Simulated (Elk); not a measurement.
# K2S (Fm-3m): refractive index against wavelength

The refractive index of K2S (Fm-3m) below the direct gap (2.60 eV on the mesh) is read from one computed spectrum, n = √(Re ε).

The structure is cubic, space group Fm-3m (No. 225). The conventional cell has a = 7.391 Å, b = 7.391 Å, c = 7.391 Å, α = 90.00°, β = 90.00°, γ = 90.00°. K on site c is surrounded by 4 S at 3.20 Å. Around S on site a lie 8 K at 3.20 Å.

Method: Elk 11.2.3 (patched build), PBE, independent particles, k-mesh 8×8×8, Lorentzian half width 0.1 eV.

Launch of the response step: `OMP_NUM_THREADS=4 elk`. The run took 14 s, its band step included, on 4 threads of Arm Neoverse V2 (shared host).

| wavelength (nm) | photon energy E (eV) | n |
| --- | --- | --- |
| 3000 | 0.413 | 1.8469 |
| 2000 | 0.620 | 1.8519 |
| 1550 | 0.800 | ? |
| 1310 | 0.946 | 1.8645 |
| 1064 | 1.165 | 1.8765 |
| 850 | 1.459 | 1.8982 |
| 700 | 1.771 | 1.9306 |

In the single-oscillator model n² − 1 = E₀E_d/(E₀² − E²), so 1/(n² − 1) = E₀/E_d − E²/(E₀E_d) is linear in E².

Working, on the rows shown:

| x = E² (eV²) | y = 1/(n² − 1) |
| --- | --- |
| 0.170801 | 0.414759 |
| 0.384302 | 0.411602 |
| 0.895757 | 0.403818 |
| 1.35784 | 0.396628 |
| 2.12762 | 0.384148 |
| 3.13716 | 0.366674 |

Means: x̄ = 1.3456, ȳ = 0.39627. Σ(x − x̄)(y − ȳ) = -0.1024, Σ(x − x̄)² = 6.328. Slope = -0.1024 / 6.328 = -0.01617; intercept = ȳ − slope · x̄ = 0.41804. Turned back into n, the line misses the rows shown by at most 0.0012.

Question: What does the fit predict for the withheld row, and how well does it do?

Answer: At x = 0.63984 the line gives y = 0.40769, that is 1.8582. The run gave 1.8581, so the interpolation is off by 8.8e-05, 0.1 % of the range in the table.

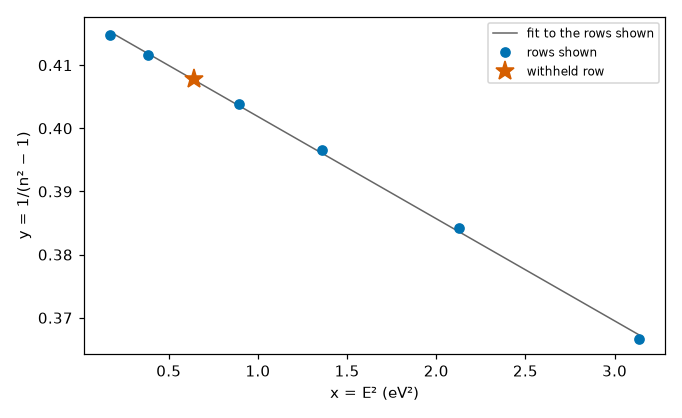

Refitted with all rows, the slope is -0.01618 and the intercept 0.41805. These give E₀ = √(intercept/−slope) = 5.08 eV and E_d = E₀/intercept = 12.2 eV; E₀ is 2.0 times the direct gap. The electronic limit at long wavelengths, without lattice vibrations, is n = √(1 + 1/intercept) = 1.842. Excitons are left out and so are local fields; PBE gaps are as a rule too small. The values come from a sum over the points of one k-mesh and carry its error, which grows as the direct gap shrinks.
